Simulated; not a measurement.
# Ca: crystal structure

Ca (space group I4/mmm, No. 139), a = 4.445 Å and c = 4.089 Å. The picture shows the structure after relaxing cell and atoms with PBEsol.

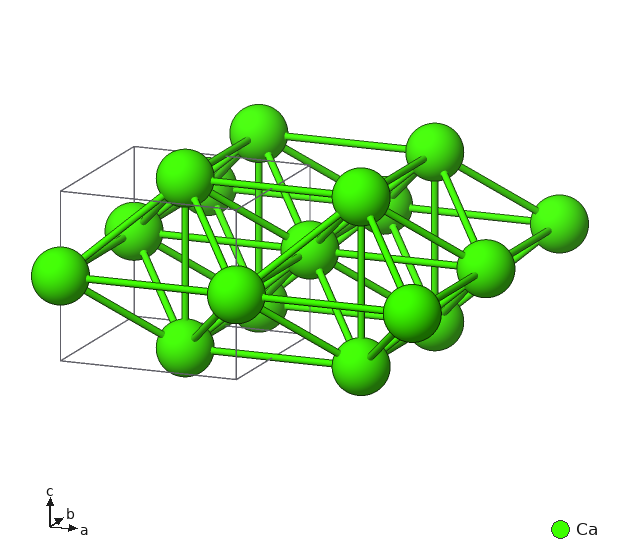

Thin lines mark the conventional cell.

Each Ca has fourteen Ca neighbours, ten at 3.75–4.09 Å and four at 4.44 Å.

With 2 formula units in a cell of 80.8 Å³ the density is 1.65 g/cm³. This is not the usual form of Ca, which has the space group Fm3̄m.

The run (cell relaxation, PBEsol, Ca, 1 atom, k-mesh 12×12×12, cutoff 420 eV) took 11 s on 4 threads of Arm Neoverse V1, shared host.
